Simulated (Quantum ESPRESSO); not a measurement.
# Germanium (Fd-3m): potentials for phonons

Wanted: the same phonon run on Germanium (Fd-3m) at several levels.

Calculated with Quantum ESPRESSO 7.5; DFT LDA, scalar-relativistic, plane waves, PseudoDojo norm-conserving pseudopotentials.

### 1. The structure

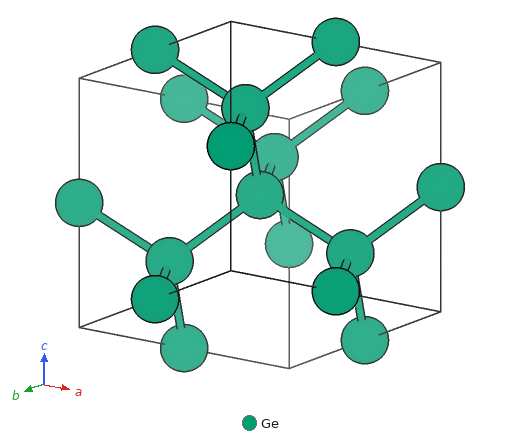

The starting structure, seen from a free direction (germanium teal). This picture shows the conventional cell, with its axes. Some periodic images of atoms are drawn too.

Structure file:

```cif
data_structure
_symmetry_space_group_name_H-M 'P 1'
_symmetry_Int_Tables_number 1
_cell_length_a 4.0007
_cell_length_b 4.0007
_cell_length_c 4.0007
_cell_angle_alpha 60.000
_cell_angle_beta 60.000
_cell_angle_gamma 60.000
_cell_volume 45.28
loop_
_atom_site_label
_atom_site_type_symbol
_atom_site_fract_x
_atom_site_fract_y
_atom_site_fract_z
_atom_site_occupancy
Ge1 Ge 0.50000 0.50000 0.50000 1
Ge2 Ge 0.25000 0.25000 0.25000 1
```

### 2. A first look

Before anything dear is run, a loose run with smearing shows whether this is a metal and how far the cell is from rest.

probe.in

```
&control
   calculation = 'scf'
   prefix = 'x'
   outdir = './tmp'
   pseudo_dir = './pseudo'
   tprnfor = .true.
   tstress = .true.
   verbosity = 'high'
/
&system
   ibrav = 0
   nat = 2
   ntyp = 1
   ecutwfc = 78.0
   occupations = 'smearing'
   smearing = 'gaussian'
   degauss = 0.01
/
&electrons
   conv_thr = 1.0d-07
   mixing_beta = 0.7
   electron_maxstep = 100
/
ATOMIC_SPECIES
 Ge     72.6300  Ge.upf
CELL_PARAMETERS angstrom
    -2.828910000    0.000000000    2.828910000
     0.000000000    2.828910000    2.828910000
    -2.828910000    2.828910000    0.000000000
ATOMIC_POSITIONS crystal
 Ge     0.500000000   0.500000000   0.500000000
 Ge     0.250000000   0.250000000   0.250000000
K_POINTS automatic
 6 6 6 0 0 0
```

Run with:

```
OMP_NUM_THREADS=1 mpirun -n 4 pw.x -nk 4 -in probe.in > probe.out
```

Output:

```text
[banners, grids, parts of the stress and lines that vanish by symmetry left out]
Program PWSCF v.7.5
     Message from routine setup:
     using ibrav=0 with symmetry is DISCOURAGED, use correct ibrav instead
[...]
kinetic-energy cutoff     =      78.0000  Ry
     charge density cutoff     =     312.0000  Ry
     scf convergence threshold =      1.0E-07
[...]
Exchange-correlation= SLA  PW   NOGX NOGC
                           (   1   4   0   0   0   0   0)
[...]
48 Sym. Ops., with inversion, found (24 have fractional translation)
[...]
(     0          1          0      )
                  (     0          0          1      )
[...]
(  0.0000000  1.0000000  0.0000000 )
                  ( -0.0000000 -0.0000000  1.0000000 )
[...]
(     1          0         -1      )
[...]
(     0          1         -1      )       (  0.2500000 )
                  (     0          1          0      )       (  0.2500000 )
[...]
( -1.0000000  0.0000000  0.0000000 )       (  0.3535534 )
                  (  0.0000000  1.0000000 -0.0000000 )       (  0.3535534 )
[...]
number of k points=    16  Gaussian smearing, width (Ry)=  0.0100
[...]
End of self-consistent calculation
[...]
the Fermi energy is     9.2129 ev
!    total energy              =    -356.93705492 Ry
[...]
convergence has been achieved in   5 iterations
[...]
atom    1 type  1   force =     0.00000000    0.00000000    0.00000000
     atom    2 type  1   force =     0.00000000    0.00000000    0.00000000
[...]
Total force =     0.000000     Total SCF correction =     0.000000
[...]
total   stress  (Ry/bohr**3)                   (kbar)     P=      -12.36
[...]
XML data file, charge density, pseudopotentials, collected wavefunctions

   JOB DONE.
```

The job ended after 5.2 s (4 MPI ranks of Intel Xeon Platinum 8259CL at 2.50GHz (Skylake/Cascade Lake), shared host; 20 s of CPU time).

Read from the output:

```
volume per atom   : 22.64 Å³
pressure          : -1.236 GPa
gap on the k-mesh : 0 eV
```

No gap opens on this mesh, so smearing is kept; the start stands at -1.2 GPa.

### 3. Relaxation

The relaxation runs at a cutoff a fifth above that of the response, since stress converges more slowly with the basis than frequencies do. Forces and stress are brought to rest with tight thresholds.

relax.in

```
&control
   calculation = 'vc-relax'
   prefix = 'x'
   outdir = './tmp'
   pseudo_dir = './pseudo'
   tprnfor = .true.
   tstress = .true.
   forc_conv_thr = 2.0d-05
   etot_conv_thr = 1.0d-07
   nstep = 40
/
&system
   ibrav = 0
   nat = 2
   ntyp = 1
   ecutwfc = 94
   occupations = 'smearing'
   smearing = 'mv'
   degauss = 0.02
/
&electrons
   conv_thr = 1.0d-11
   mixing_beta = 0.7
   electron_maxstep = 100
/
&ions
/
&cell
   press_conv_thr = 0.2
/
ATOMIC_SPECIES
 Ge     72.6300  Ge.upf
CELL_PARAMETERS angstrom
    -2.828910000    0.000000000    2.828910000
     0.000000000    2.828910000    2.828910000
    -2.828910000    2.828910000    0.000000000
ATOMIC_POSITIONS crystal
 Ge     0.500000000   0.500000000   0.500000000
 Ge     0.250000000   0.250000000   0.250000000
K_POINTS automatic
 12 12 12 0 0 0
```

Run with:

```
OMP_NUM_THREADS=1 mpirun -n 4 pw.x -nk 4 -in relax.in > relax.out
```

Output:

```text
[banners, grids, parts of the stress and lines that vanish by symmetry left out]
[banner, memory and clock lines left out]
Program PWSCF v.7.5

[...]
kinetic-energy cutoff     =      94.0000  Ry
     charge density cutoff     =     376.0000  Ry
     scf convergence threshold =      1.0E-11
[...]
energy convergence thresh.=      1.0E-07
     force convergence thresh. =      2.0E-05
     press convergence thresh. =      2.0E-01
     Exchange-correlation= SLA  PW   NOGX NOGC
                           (   1   4   0   0   0   0   0)
[...]
48 Sym. Ops., with inversion, found (24 have fractional translation)
[...]
number of k points=    72  Marzari-Vanderbilt smearing, width (Ry)=  0.0200
[...]
End of self-consistent calculation
[...]
the Fermi energy is     9.2193 ev
!    total energy              =    -356.94037749 Ry
[...]
convergence has been achieved in   8 iterations
[...]
atom    1 type  1   force =    -0.00000000    0.00000000    0.00000000
     atom    2 type  1   force =     0.00000000   -0.00000000    0.00000000
     Total force =     0.000000     Total SCF correction =     0.000000
[...]
total   stress  (Ry/bohr**3)                   (kbar)     P=      -13.60
[...]
number of bfgs steps    =   0
[...]
CELL_PARAMETERS (angstrom)
[...]
ATOMIC_POSITIONS (crystal)
Ge               0.5000000000        0.5000000000        0.5000000000
Ge               0.2500000000        0.2500000000        0.2500000000
[...]
New effective cutoffs (rho, wfc):  377.49   94.43
[...]
End of self-consistent calculation
[...]
the Fermi energy is     9.3258 ev
!    total energy              =    -356.94054024 Ry
[...]
convergence has been achieved in   6 iterations
[...]
atom    1 type  1   force =     0.00000000   -0.00000000    0.00000000
     atom    2 type  1   force =    -0.00000000    0.00000000   -0.00000000
     Total force =     0.000000     Total SCF correction =     0.000000
[...]
total   stress  (Ry/bohr**3)                   (kbar)     P=       -9.04
[...]
number of bfgs steps    =   1
[...]
CELL_PARAMETERS (angstrom)
[...]
ATOMIC_POSITIONS (crystal)
Ge               0.5000000000        0.5000000000        0.5000000000
Ge               0.2500000000        0.2500000000        0.2500000000
[...]
New effective cutoffs (rho, wfc):  380.12   95.09
[...]
End of self-consistent calculation
[...]
the Fermi energy is     9.4876 ev
!    total energy              =    -356.94065771 Ry
[...]
convergence has been achieved in   8 iterations
[...]
atom    1 type  1   force =     0.00000000   -0.00000000    0.00000000
     atom    2 type  1   force =     0.00000000    0.00000000   -0.00000000
     Total force =     0.000000     Total SCF correction =     0.000000
[...]
total   stress  (Ry/bohr**3)                   (kbar)     P=       -1.86
[...]
number of bfgs steps    =   2
[...]
CELL_PARAMETERS (angstrom)
[...]
ATOMIC_POSITIONS (crystal)
[...]
New effective cutoffs (rho, wfc):  380.81   95.26
[...]
End of self-consistent calculation
[...]
the Fermi energy is     9.5295 ev
!    total energy              =    -356.94066271 Ry
[...]
convergence has been achieved in   6 iterations
[...]
atom    1 type  1   force =    -0.00000000   -0.00000000    0.00000000
     atom    2 type  1   force =    -0.00000000   -0.00000000   -0.00000000
     Total force =     0.000000     Total SCF correction =     0.000000
[...]
total   stress  (Ry/bohr**3)                   (kbar)     P=        0.04
[...]
number of bfgs steps    =   3
[...]
small trust_radius: resetting bfgs history
[...]
CELL_PARAMETERS (angstrom)
[...]
ATOMIC_POSITIONS (crystal)
[...]
New effective cutoffs (rho, wfc):  380.80   95.26
[...]
End of self-consistent calculation
[...]
the Fermi energy is     9.5292 ev
!    total energy              =    -356.94066271 Ry
[...]
convergence has been achieved in   3 iterations
[...]
atom    1 type  1   force =    -0.00000000   -0.00000000   -0.00000000
     atom    2 type  1   force =     0.00000000    0.00000000    0.00000000
     Total force =     0.000000     Total SCF correction =     0.000000
[...]
total   stress  (Ry/bohr**3)                   (kbar)     P=        0.03
[...]
bfgs converged in   5 scf cycles and   4 bfgs steps
[...]
End of BFGS Geometry Optimization
     Final enthalpy           =    -356.9406627105 Ry
     File ./tmp/x.bfgs deleted, as requested
[...]
CELL_PARAMETERS (angstrom)
[...]
ATOMIC_POSITIONS (crystal)
Ge               0.5000000000        0.5000000000        0.5000000000
Ge               0.2500000000        0.2500000000        0.2500000000
[...]
Final scf calculation at the relaxed structure.
[...]
kinetic-energy cutoff     =      94.0000  Ry
     charge density cutoff     =     376.0000  Ry
     scf convergence threshold =      1.0E-13
[...]
press convergence thresh. =      2.0E-01
     Exchange-correlation= SLA  PW   NOGX NOGC
                           (   1   4   0   0   0   0   0)
[...]
48 Sym. Ops., with inversion, found (24 have fractional translation)
[...]
number of k points=    72  Marzari-Vanderbilt smearing, width (Ry)=  0.0200
[...]
End of self-consistent calculation
[...]
the Fermi energy is     9.5292 ev
!    total energy              =    -356.94066201 Ry
[...]
convergence has been achieved in  10 iterations
[...]
atom    1 type  1   force =    -0.00000000   -0.00000000    0.00000000
     atom    2 type  1   force =     0.00000000    0.00000000   -0.00000000
     Total force =     0.000000     Total SCF correction =     0.000000
[...]
total   stress  (Ry/bohr**3)                   (kbar)     P=        0.02
[...]
XML data file, charge density, pseudopotentials, collected wavefunctions
```

Elapsed: 2.2 min, on 4 MPI ranks.

Relaxation path:

```csv
step,energy less that of the first step (eV),largest force (eV/Å),pressure (GPa),volume (Å³)
1,0.0000,0.0000,-1.36,45.28
2,-0.0022,0.0000,-0.90,44.96
3,-0.0038,0.0000,-0.19,44.50
4,-0.0039,0.0000,0.00,44.38
5,-0.0039,0.0000,0.00,44.38
6,-0.0039,0.0000,0.00,44.38
```

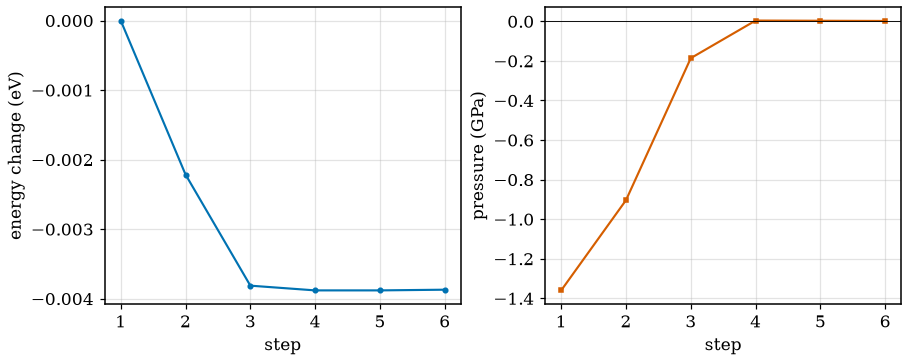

Energy and pressure along the relaxation.

```csv
"conventional cell, symmetrised",before,after,change
a (Å),5.658,5.620,-0.7 %
b (Å),5.658,5.620,-0.7 %
c (Å),5.658,5.620,-0.7 %
volume (Å³/atom),22.64,22.19,-2.0 %
```

The relaxed structure:

```
Ge
1.0
    -2.81007    0.00000    2.81007
     0.00000    2.81007    2.81007
    -2.81007    2.81007    0.00000
Ge
2
Direct
  0.50000 0.50000 0.50000
  0.25000 0.25000 0.25000
```

The last row of the table of steps is pw.x's closing run on a basis chosen anew for the final cell, so its energy can jump.

Numbers from this step:

```
volume per atom : 22.19 Å³
pressure        : 0.002 GPa
```

The volume changes by -2.0 % from the cell with which this run began.

### 4. Ground state

Perturbation theory inherits every error of the wavefunctions, so the threshold is set near the limit of the arithmetic. Smearing stays on, as the first look found no gap above 0.3 eV.

scf.in

```
&control
   calculation = 'scf'
   prefix = 'x'
   outdir = './tmp'
   pseudo_dir = './pseudo'
   tprnfor = .true.
   tstress = .true.
/
&system
   ibrav = 0
   nat = 2
   ntyp = 1
   ecutwfc = 78.0
   occupations = 'smearing'
   smearing = 'mv'
   degauss = 0.02
/
&electrons
   conv_thr = 1.0d-12
   mixing_beta = 0.7
   electron_maxstep = 100
/
ATOMIC_SPECIES
 Ge     72.6300  Ge.upf
CELL_PARAMETERS angstrom
    -2.810065655    0.000000000    2.810065655
     0.000000000    2.810065655    2.810065655
    -2.810065655    2.810065655    0.000000000
ATOMIC_POSITIONS crystal
 Ge     0.500000000   0.500000000   0.500000000
 Ge     0.250000000   0.250000000   0.250000000
K_POINTS automatic
 12 12 12 0 0 0
```

Run with:

```
OMP_NUM_THREADS=1 mpirun -n 4 pw.x -nk 4 -in scf.in > scf.out
```

Output:

```text
[banners, grids, parts of the stress and lines that vanish by symmetry left out]
[banner, memory and clock lines left out]
Program PWSCF v.7.5

[...]
kinetic-energy cutoff     =      78.0000  Ry
     charge density cutoff     =     312.0000  Ry
     scf convergence threshold =      1.0E-12
[...]
Exchange-correlation= SLA  PW   NOGX NOGC
                           (   1   4   0   0   0   0   0)
[...]
48 Sym. Ops., with inversion, found (24 have fractional translation)
[...]
number of k points=    72  Marzari-Vanderbilt smearing, width (Ry)=  0.0200
[...]
End of self-consistent calculation
[...]
the Fermi energy is     9.5292 ev
!    total energy              =    -356.94062547 Ry
[...]
convergence has been achieved in   8 iterations
[...]
atom    1 type  1   force =    -0.00000000   -0.00000000   -0.00000000
     atom    2 type  1   force =    -0.00000000   -0.00000000    0.00000000
     Total force =     0.000000     Total SCF correction =     0.000000
[...]
total   stress  (Ry/bohr**3)                   (kbar)     P=       -0.23
[...]
XML data file, charge density, pseudopotentials, collected wavefunctions
```

Elapsed: 25 s, on 4 MPI ranks; 97 s of CPU time.

Numbers from this step:

* pressure: -0.02300 GPa

The cell stands at -0.023 GPa, close enough for phonons.

### 5. Zone-centre response

At q = 0 one unit cell holds all displacements; symmetry groups them into irreducible representations that are solved one by one. With smeared occupations no response to a homogeneous field can be asked.

ph.in

```
phonons
&inputph
   prefix = 'x'
   outdir = './tmp'
   fildyn = 'g.dyn'
   tr2_ph = 1.0d-18
   alpha_mix(1) = 0.4
   nmix_ph = 8
/
0.000000000000 0.000000000000 0.000000000000
```

Run with:

```
OMP_NUM_THREADS=1 mpirun -n 4 ph.x -nk 4 -in ph.in > ph.out
```

Output:

```text
[banners, grids, parts of the stress and lines that vanish by symmetry left out]
[banner, memory and clock lines left out]
Program PHONON v.7.5

     ./tmp/x.save/

     IMPORTANT: XC functional enforced from input :
     Exchange-correlation= PW
                           (   1   4   0   0   0   0   0)
     Any further DFT definition will be discarded
     Please, verify this is what you really want

     G-vector sticks info

     Reading collected, re-writing distributed wavefunctions in ./tmp/

     Number and degeneracy of irreps per q-point
       N         xq(1)         xq(2)         xq(3)   N irreps
       1   0.000000000   0.000000000   0.000000000       2
        3   3

     Calculation of q =    0.0000000   0.0000000   0.0000000

     phonons

     bravais-lattice index     =            0
     lattice parameter (alat)  =       7.5098  a.u.
     unit-cell volume          =     299.4856 (a.u.)^3
     number of atoms/cell      =            2
     number of atomic types    =            1
     kinetic-energy cut-off    =      78.0000  Ry
     charge density cut-off    =     312.0000  Ry
     convergence threshold     =      1.0E-18
     beta                      =       0.4000
     number of iterations used =            8
     Exchange-correlation= PW
                           (   1   4   0   0   0   0   0)

     celldm(1)=    7.50983  celldm(2)=    0.00000  celldm(3)=    0.00000
     celldm(4)=    0.00000  celldm(5)=    0.00000  celldm(6)=    0.00000

     crystal axes: (cart. coord. in units of alat)
               a(1) = ( -0.7071  0.0000  0.7071 )
               a(2) = (  0.0000  0.7071  0.7071 )
               a(3) = ( -0.7071  0.7071  0.0000 )

     reciprocal axes: (cart. coord. in units 2 pi/alat)
               b(1) = ( -0.7071 -0.7071  0.7071 )
               b(2) = (  0.7071  0.7071  0.7071 )
               b(3) = ( -0.7071  0.7071 -0.7071 )

     Atoms inside the unit cell:

     Cartesian axes

     site n.  atom      mass           positions (alat units)
        1  Ge     72.6300   tau(    1) = (   -0.70711    0.70711    0.70711  )
        2  Ge     72.6300   tau(    2) = (   -0.35355    0.35355    0.35355  )

     Computing dynamical matrix for
                    q = (   0.0000000   0.0000000   0.0000000 )

     49 Sym.Ops. (with q -> -q+G )

     G cutoff =  445.7132  (  27941 G-vectors)     FFT grid: ( 48, 48, 48)

     number of k points=    72  Marzari-Vanderbilt smearing, width (Ry)=  0.0200
                       cart. coord. in units 2pi/alat
        k(    1) = (   0.0000000   0.0000000   0.0000000), wk =   0.0011574
        k(    2) = (  -0.0589256   0.0589256  -0.0589256), wk =   0.0092593
        k(    3) = (  -0.1178511   0.1178511  -0.1178511), wk =   0.0092593
        [... further k-points left out ...]

     PseudoPot. # 1 for Ge read from file:
     ./pseudo/Ge.upf
     Pseudo is Norm-conserving + core correction, Zval = 14.0
     Using radial grid of 1524 points,  6 beta functions with:
                l(1) =   0
                l(2) =   0
                l(3) =   1
                l(4) =   1
                l(5) =   2
                l(6) =   2

     Mode symmetry, O_h (m-3m)  point group:

     Atomic displacements:
     There are    2 irreducible representations

     Representation     1      3 modes -  To be done

     Representation     2      3 modes -  To be done

     Alpha used in Ewald sum =   2.8000

     Representation #   1 modes #   1   2   3

     Self-consistent Calculation
      iter #   1   av.it.:  10.8
      thresh= 1.000E-02 alpha_mix =  0.400 |ddv_scf|^2 =  3.402E-06
      iter #   2   av.it.:  16.2
      thresh= 1.844E-04 alpha_mix =  0.400 |ddv_scf|^2 =  6.748E-08
      iter #   3   av.it.:  16.5
      thresh= 2.598E-05 alpha_mix =  0.400 |ddv_scf|^2 =  1.780E-09
      iter #   4   av.it.:  15.6
      thresh= 4.219E-06 alpha_mix =  0.400 |ddv_scf|^2 =  2.426E-11
      iter #   5   av.it.:  15.5
      thresh= 4.925E-07 alpha_mix =  0.400 |ddv_scf|^2 =  2.154E-12
      iter #   6   av.it.:  16.1
      thresh= 1.468E-07 alpha_mix =  0.400 |ddv_scf|^2 =  3.305E-14
      iter #   7   av.it.:  16.7
      thresh= 1.818E-08 alpha_mix =  0.400 |ddv_scf|^2 =  6.127E-16
      iter #   8   av.it.:  16.0
      thresh= 2.475E-09 alpha_mix =  0.400 |ddv_scf|^2 =  5.732E-17
      iter #   9   av.it.:  16.2
      thresh= 7.571E-10 alpha_mix =  0.400 |ddv_scf|^2 =  6.332E-19

     End of self-consistent calculation

     Convergence has been achieved

     Representation #   2 modes #   4   5   6

     Self-consistent Calculation
      iter #   1   av.it.:  10.8
      thresh= 1.000E-02 alpha_mix =  0.400 |ddv_scf|^2 =  2.531E-06
      iter #   2   av.it.:  16.2
      thresh= 1.591E-04 alpha_mix =  0.400 |ddv_scf|^2 =  5.011E-08
      iter #   3   av.it.:  16.4
      thresh= 2.238E-05 alpha_mix =  0.400 |ddv_scf|^2 =  2.265E-09
      iter #   4   av.it.:  16.0
      thresh= 4.759E-06 alpha_mix =  0.400 |ddv_scf|^2 =  6.366E-12
      iter #   5   av.it.:  15.7
      thresh= 2.523E-07 alpha_mix =  0.400 |ddv_scf|^2 =  1.242E-12
      iter #   6   av.it.:  16.8
      thresh= 1.114E-07 alpha_mix =  0.400 |ddv_scf|^2 =  1.270E-14
      iter #   7   av.it.:  17.1
      thresh= 1.127E-08 alpha_mix =  0.400 |ddv_scf|^2 =  2.736E-16
      iter #   8   av.it.:  16.8
      thresh= 1.654E-09 alpha_mix =  0.400 |ddv_scf|^2 =  2.413E-17
      iter #   9   av.it.:  16.6
      thresh= 4.913E-10 alpha_mix =  0.400 |ddv_scf|^2 =  5.090E-19

     End of self-consistent calculation

     Convergence has been achieved

     Number of q in the star =    1
     List of q in the star:
          1   0.000000000   0.000000000   0.000000000

     Diagonalizing the dynamical matrix

     q = (    0.000000000   0.000000000   0.000000000 )

 **************************************************************************
     freq (    1) =      -0.082659 [THz] =      -2.757200 [cm-1]
     freq (    2) =      -0.082659 [THz] =      -2.757200 [cm-1]
     freq (    3) =      -0.082659 [THz] =      -2.757200 [cm-1]
     freq (    4) =       8.574074 [THz] =     286.000315 [cm-1]
     freq (    5) =       8.574074 [THz] =     286.000315 [cm-1]
     freq (    6) =       8.574074 [THz] =     286.000315 [cm-1]
 **************************************************************************

     Mode symmetry, O_h (m-3m)  point group:

     freq (   1-   3) =         -2.8  [cm-1]   --> T_1u G_15  G_4- I
     freq (   4-   6) =        286.0  [cm-1]   --> T_2g G_25' G_5+ R
```

Wall time 11 min (4 MPI ranks); 42 min of CPU time.

Numbers from this step:

| Quantity | Value |
| --- | --- |
| largest acoustic frequency at the zone centre before the sum rule | -2.76 cm⁻¹ |
| highest optical zone-centre mode (no LO-TO term) | 286 cm⁻¹ |
| lowest optical zone-centre mode | 286 cm⁻¹ |

The acoustic modes at Γ come out as far as 2.8 cm⁻¹ from zero, where they should vanish, a small numerical error.

(Continued in part 2 of 2.)

[Host names and launcher messages were left out of these logs when they were recorded.]

[Logs are printed without paths, hosts, clocks, repeated set-up lines and the standing remarks that a program may print on its own settings, such as how far it seeks lower states.]

[Hosts, paths, dates, database ids (printed as entryN), source tags and the programs' standing remarks are cut or masked in the printed files.]
